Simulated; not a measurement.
# Si2Ni: the cost of one run

Program: an electronic-structure code. Level of theory: DFT r2SCAN, scalar-relativistic, plane waves, PAW. These are calculated values, not measurements.

4 further runs of the same task are left out: 4 that didn't finish.

**1. The system as given**

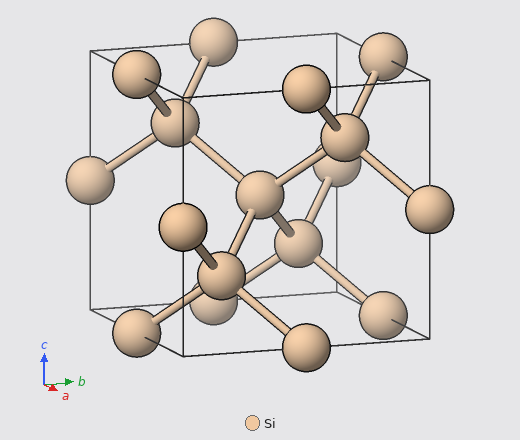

The starting structure, seen slightly off an axis (silicon light orange). The cell drawn here is the conventional one.

Coordinates:

```xyz
2
Lattice="0.0000 2.7219 2.7219 2.7219 0.0000 2.7219 2.7219 2.7219 0.0000" Properties=species:S:1:pos:R:3 pbc="T T T"
Si    4.0828    4.0828    4.0828
Si    2.7219    2.7219    2.7219
```

It goes back to an entry of the Materials Project.

This cell was relaxed beforehand with the same method: volume 20.16 Å³/atom, gap on the mesh 0.81 eV.

**2. The film's bulk: Si2Ni**

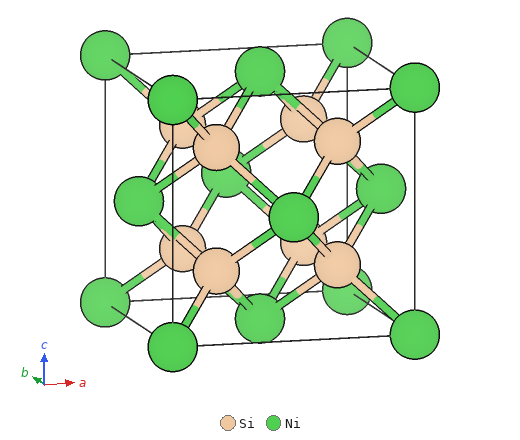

Bulk Si2Ni as given (silicon light orange, nickel green).

**3. Quick check of gap, pressure and forces (Si2Ni)**

File input.yaml:

```yaml
crystal:
  lattice:
    - [0.0, 2.69315504, 2.69315504]
    - [2.69315504, 0.0, 2.69315504]
    - [2.69315504, 2.69315504, 0.0]
  atoms:
    - { symbol: Si, position: [0.25, 0.25, 0.25] }
    - { symbol: Si, position: [0.75, 0.75, 0.75] }
    - { symbol: Ni, position: [0.0, 0.0, 0.0] }
basis:
  ecutwfc: 500
kpoints:
  mp_grid: { grid: [6, 6, 6] }
hamiltonian:
  xc: r2scan
scf:
  occupations: { method: gaussian, width: 0.1 }
output:
  forces: true
  stress: true
  eigenvalues: true
```

On the command line:

```console
$ dft run input.yaml --threads 8 --pin off --max-ram 20480MiB --backend cpu --events-out ev --progress --plain --runs-dir out
```

Q: Estimate wall time and peak memory on 8 threads of Intel Xeon at 2.10GHz (Emerald Rapids), shared host.

About 2.6 s, with a peak of 0.47 GiB.
